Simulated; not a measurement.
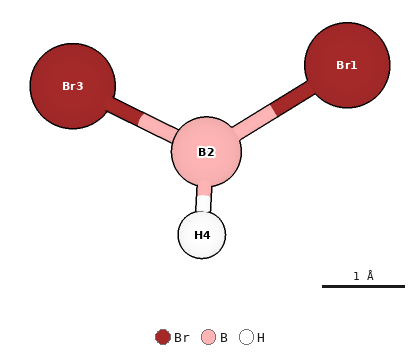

Fig. 1: The structure as given in the input (ball-and-stick view, seen at a tilt; atoms are numbered from 1 in the order of the input). Bond lengths as drawn: B–Br 1.99 to 2.03 Å and B–H 1.11 Å.

# Geometry relaxation of BHBr$_{2}$

- system: BHBr$_{2}$
- method: RKS PBE-D4/def2-SVP

The geometry: force-field start. Figures and captions count atoms from 1; the log counts them from 0 in places.

**What the program printed**
```
Functional definition: PBE
  name "PBE"
  cite "Perdew, Burke & Ernzerhof, Phys. Rev. Lett. 77, 3865 (1996) doi:10.1103/PhysRevLett.77.3865"
  parent pbe
  parameter kappa = 0.804
  parameter beta = 0.06672455060314922
  exchange = pbe_x(kappa = kappa, mu = beta*pi^2/3)
  correlation = pbe_c(beta = beta)
902 factors; their error is unknown
mean field evaluation 1: about -140745.6779 eV, gradient 2.1e1 eV
mean field evaluation 2: about -140743.1547 eV, gradient 3.4e1 eV
mean field evaluation 4: about -140746.9347 eV, gradient 5.8e-1 eV
mean field evaluation 8: about -140746.9349 eV, gradient 7.2e-3 eV
mean field evaluation 16: about -140746.8267 eV, gradient 1.9e-5 eV
mean field -140746.82673083 eV, -5172.3504807324 hartree, gradient 1.9e-5 eV, S^2 0.000000; 0 other end points of the search recorded, 0 dependent functions left out
the calculation of the forces begins
reference -140746.82675855 eV, -5172.3504817509 hartree; 38, 38 occupied and 45, 45 virtual orbitals, 902 factors
relax step   1: F+E_penalty+E_count = -140746.91947511 eV  Δ(F+E_penalty+E_count) = +0.000e0 eV  max|allowed force component| = 4.415e0 eV/Å  Δτ_max = 0.0000 Å  (24 SCF iters, accepted)
these checks for a lower state are left out or cut short: starts, cluster_reference, orbital_swaps, neighbouring_geometries, increment
902 factors; their error is unknown
mean field -140747.14588160 eV, -5172.3622093067 hartree, gradient 7.4e-5 eV, S^2 0.000000; 0 other end points of the search recorded, 0 dependent functions left out
the calculation of the forces begins
reference -140747.14590888 eV, -5172.3622103093 hartree; 38, 38 occupied and 45, 45 virtual orbitals, 902 factors
relax step   2: F+E_penalty+E_count = -140747.24112927 eV  Δ(F+E_penalty+E_count) = -3.217e-1 eV  max|allowed force component| = 1.120e0 eV/Å  Δτ_max = 0.0934 Å  (25 SCF iters, accepted)
these checks for a lower state are left out or cut short: starts, cluster_reference, orbital_swaps, neighbouring_geometries, increment
902 factors; their error is unknown
mean field -140747.16439115 eV, -5172.3628895203 hartree, gradient 6.0e-5 eV, S^2 0.000000; 0 other end points of the search recorded, 0 dependent functions left out
the calculation of the forces begins
reference -140747.16441848 eV, -5172.3628905245 hartree; 38, 38 occupied and 45, 45 virtual orbitals, 902 factors
relax step   3: F+E_penalty+E_count = -140747.25963532 eV  Δ(F+E_penalty+E_count) = -1.851e-2 eV  max|allowed force component| = 1.073e-1 eV/Å  Δτ_max = 0.0362 Å  (23 SCF iters, accepted)
these checks for a lower state are left out or cut short: starts, cluster_reference, orbital_swaps, neighbouring_geometries, increment
902 factors; their error is unknown
mean field -140747.16577682 eV, -5172.3629404426 hartree, gradient 5.3e-5 eV, S^2 0.000000; 0 other end points of the search recorded, 0 dependent functions left out
the calculation of the forces begins
reference -140747.16580413 eV, -5172.3629414465 hartree; 38, 38 occupied and 45, 45 virtual orbitals, 902 factors
relax step   4: F+E_penalty+E_count = -140747.26107730 eV  Δ(F+E_penalty+E_count) = -1.442e-3 eV  max|allowed force component| = 1.335e-2 eV/Å  Δτ_max = 0.0151 Å  (25 SCF iters, accepted)
902 factors; their error is unknown
mean field evaluation 32: about -140747.2741 eV, gradient 7.5e-2 eV
```

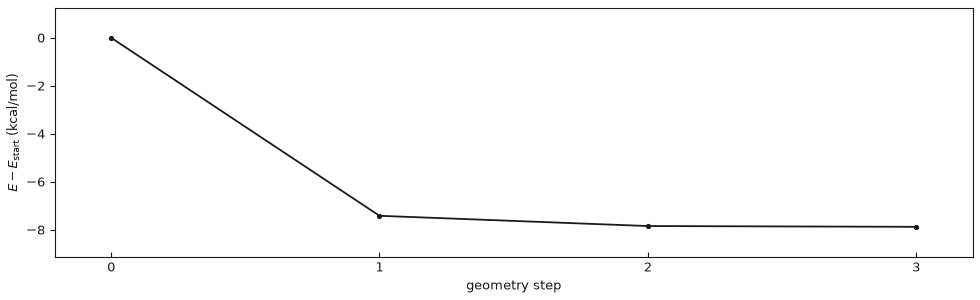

Fig. 2: Progress of the relaxation, step by step (the first geometry is step 0 here and step 1 in the log).

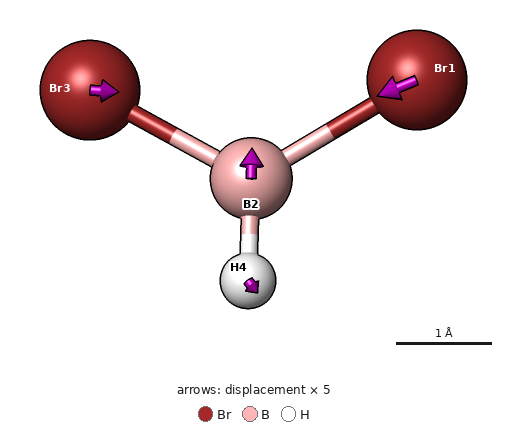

Fig. 3: The starting structure with the displacements as pink arrows, magnified 5 times (ball-and-stick view, seen at a tilt). The two geometries are laid on each other by the best rigid fit. The largest move after the best rigid fit is that of Br1, 0.093 Å. By element the largest moves are Br 0.093 Å, B 0.068 Å, H 0.036 Å. Among the contacts that change: Br1–B2 2.031 → 1.904 Å, B2–H4 1.111 → 1.208 Å, B2–Br3 1.994 → 1.904 Å. Among the angles that change: Br1–B2–H4 121.5° → 119.2°, Br1–B2–Br3 119.4° → 121.6°. After 3 geometry steps the energy has fallen by 7.88 kcal/mol. The largest force component goes from 4.4 to 0.013 eV/Å. (Atoms are counted from 1 in the order of the input.)

```
mean field -140747.16577682 eV, -5172.3629404426 hartree, gradient 5.3e-5 eV, S^2 0.000000; 1 other end points of the search recorded, 0 dependent functions left out
the calculation of the forces begins
reference -140747.16580413 eV, -5172.3629414465 hartree; 38, 38 occupied and 45, 45 virtual orbitals, 902 factors
Total energy: -140747.26110462 eV, -5172.3664436747 hartree
Atom 0 at     0.748502     0.218202     1.654786 Å, force     0.001621     0.000081    -0.001432 eV/Å
Atom 1 at    -0.139678     0.035748    -0.019025 Å, force     0.011921    -0.008914    -0.002871 eV/Å
Atom 2 at     0.729715    -0.724356    -1.532785 Å, force    -0.000194     0.002720     0.005262 eV/Å
Atom 3 at    -1.283039     0.410106    -0.123276 Å, force    -0.013347     0.006113    -0.000958 eV/Å
Dipole moment:    -0.024683     0.008264    -0.001914 e Å
```

**Trajectory as extended XYZ (Å, eV, eV/Å), 4 frames, from step=1 to step=4**
```
4
Properties=species:S:1:pos:R:3:forces:R:3 step=1 energy=-140746.91948
Br    0.7813    0.2332    1.7408   -0.9870  -0.1665  -1.6923
B    -0.2053    0.0527   -0.0254    4.4153  -1.3582   0.6211
Br    0.7350   -0.7433   -1.5933   -0.7163   0.6146   1.2518
H    -1.2555    0.3971   -0.1424   -2.7121   0.9101  -0.1806
4
Properties=species:S:1:pos:R:3:forces:R:3 step=2 energy=-140747.24113
Br    0.7553    0.2132    1.6534   -0.1974   0.0164  -0.2564
B    -0.1621    0.0492   -0.0280    1.1198  -0.4132   0.1832
Br    0.7426   -0.7305   -1.5304   -0.2120   0.1517   0.1808
H    -1.2803    0.4078   -0.1153   -0.7105   0.2451  -0.1076
4
Properties=species:S:1:pos:R:3:forces:R:3 step=3 energy=-140747.25963
Br    0.7463    0.2237    1.6554    0.0067  -0.0411   0.0009
B    -0.1426    0.0213   -0.0159    0.0693   0.1073  -0.0167
Br    0.7287   -0.7206   -1.5365    0.0037  -0.0355   0.0157
H    -1.2769    0.4153   -0.1233   -0.0797  -0.0306   0.0002
4
Properties=species:S:1:pos:R:3:forces:R:3 step=4 energy=-140747.26108
Br    0.7485    0.2182    1.6548    0.0016   0.0001  -0.0014
B    -0.1397    0.0357   -0.0190    0.0119  -0.0089  -0.0029
Br    0.7297   -0.7244   -1.5328   -0.0002   0.0027   0.0053
H    -1.2830    0.4101   -0.1233   -0.0133   0.0061  -0.0010
```

This output came from the following input.

**The input**
```yaml
crystal:
  periodic: [false, false, false]
  atoms:
    - {symbol: Br, position_ang: [0.781300, 0.233200, 1.740800]}
    - {symbol: B, position_ang: [-0.205300, 0.052700, -0.025400]}
    - {symbol: Br, position_ang: [0.735000, -0.743300, -1.593300]}
    - {symbol: H, position_ang: [-1.255500, 0.397100, -0.142400]}
basis:
  gaussian: {orbitals: def2-SVP}
hamiltonian: {xc: pbe, dispersion: d4}
relax: {f_tol: 0.03, max_steps: 200}
```

Launched with:
```bash
dft run in.yaml --threads 4 --pin off --events-out ev --progress --plain --max-ram 10444MiB
```

**Key numbers**

```csv
quantity,value
outcome,converged
total energy,−140747.2611 eV
mean-field energy,−140747.1658 eV
dispersion energy,−0.0953 eV
SCF solution under orbital rotations,stable
largest force (length of the vector) at the end,0.015 eV/Å
dipole moment,0.13 D
hardware,"4 threads of Arm Neoverse V1, 23 GiB of memory available, shared host"
wall time,2.7 s (CPU time 9.2 s)
peak memory,0.13 GiB
```
